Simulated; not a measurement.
C₂H₃S₂ (charge −1): single-point calculation

C₂H₃S₂, charge −1, computed with RHF-CCSD(T), frozen core/def2-TZVPPD.

The geometry comes from this level: PBE0-D4/def2-TZVPD.

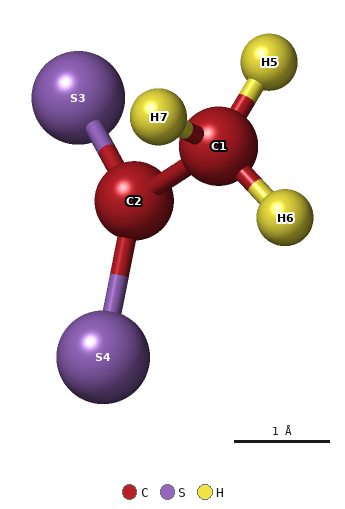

Figure 1. The structure (ball-and-stick view, seen at a tilt; atoms are numbered from 1 in the order of the input).

Input file:
```yaml
crystal:
  periodic: [false, false, false]
  atoms:
    - {symbol: C, position_ang: [0.029972, 0.693150, 0.112801]}
    - {symbol: C, position_ang: [-0.057959, -0.804628, -0.100100]}
    - {symbol: S, position_ang: [1.089951, -1.744104, 0.691507]}
    - {symbol: S, position_ang: [-1.265894, -1.345227, -1.137317]}
    - {symbol: H, position_ang: [0.467090, 0.924852, 1.086093]}
    - {symbol: H, position_ang: [-0.950255, 1.161488, 0.003330]}
    - {symbol: H, position_ang: [0.687094, 1.114470, -0.656313]}
basis:
  gaussian: {orbitals: "def2-TZVPPD.json"}
total_charge: -1
correlation: {method: ccsd_t}
```

Run on 2 threads of Arm Neoverse V1, 23 GiB of memory available, shared host.

Launched with:
```bash
dft run in.yaml --threads 2 --pin off --events-out ev --progress --plain --max-ram 4352MiB
```

Output:
```
Functional definition: HF
  name "HF"
  cite "Fock, Z. Phys. 61, 126 (1930) doi:10.1007/BF01340294"
  parent pbe
  exchange = exact_x
  correlation = 0
1323 factors; integrals over basis functions are off by at most 9.1e-4 eV
mean field evaluation 1: about -23742.2709 eV, gradient 3.0e1 eV
mean field evaluation 2: about -23742.4060 eV, gradient 3.0e1 eV
mean field evaluation 4: about -23745.2787 eV, gradient 3.7e0 eV
mean field evaluation 8: about -23745.3612 eV, gradient 3.3e-1 eV
mean field evaluation 16: about -23743.7549 eV, gradient 2.5e1 eV
mean field -23745.36198188 eV, -872.6259576497 hartree, gradient 9.4e-6 eV, S^2 0.000000; 0 other end points of the search recorded, 0 dependent functions left out
12 core orbitals not correlated: weight in the atoms' cores, before any rotation towards them, 1.000 or more for the frozen orbitals, at most 0.000 for the correlated occupied ones
reference -23745.36198188 eV, -872.6259576497 hartree; 12, 12 occupied and 203, 203 virtual orbitals, 1323 factors
second order -18.92112869 eV of doubles, -0.00000000 eV of singles
cycle   1  -19.17571817 eV  change   -2.5e-1 eV  update   1.3e-1
cycle   2  -19.72738256 eV  change   -5.5e-1 eV  update   3.9e-2
cycle   3  -19.87372151 eV  change   -1.5e-1 eV  update   2.3e-2
cycle   4  -19.86059628 eV  change    1.3e-2 eV  update   8.1e-3
cycle   5  -19.85768687 eV  change    2.9e-3 eV  update   4.0e-3
cycle   6  -19.85773561 eV  change   -4.9e-5 eV  update   1.0e-3
cycle   7  -19.85745390 eV  change    2.8e-4 eV  update   4.1e-4
cycle   8  -19.85745249 eV  change    1.4e-6 eV  update   1.4e-4
cycle   9  -19.85754239 eV  change   -9.0e-5 eV  update   4.7e-5
cycle  10  -19.85754840 eV  change   -6.0e-6 eV  update   1.7e-5
```

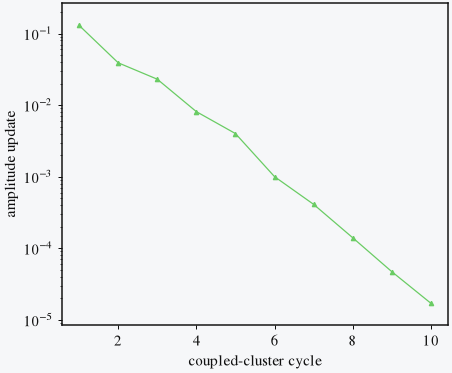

Figure 2. Convergence of the coupled-cluster equations: amplitude update against the coupled-cluster cycle. The residual falls at every step.

```
perturbative correction -1.10823276 eV, -0.0407268026 hartree
Total energy: -23766.32776304 eV, -873.3964358960 hartree
```

Summary:

```csv
quantity,value
outcome,converged
total energy,−23766.3278 eV
mean-field energy,−23745.3620 eV
CCSD correlation,−19.8575 eV
(T) correction,−1.1082 eV
T1 diagnostic,0.019
SCF solution under orbital rotations,stable
wall time,2.2 min (CPU time 4.3 min)
peak memory,3.6 GiB
```
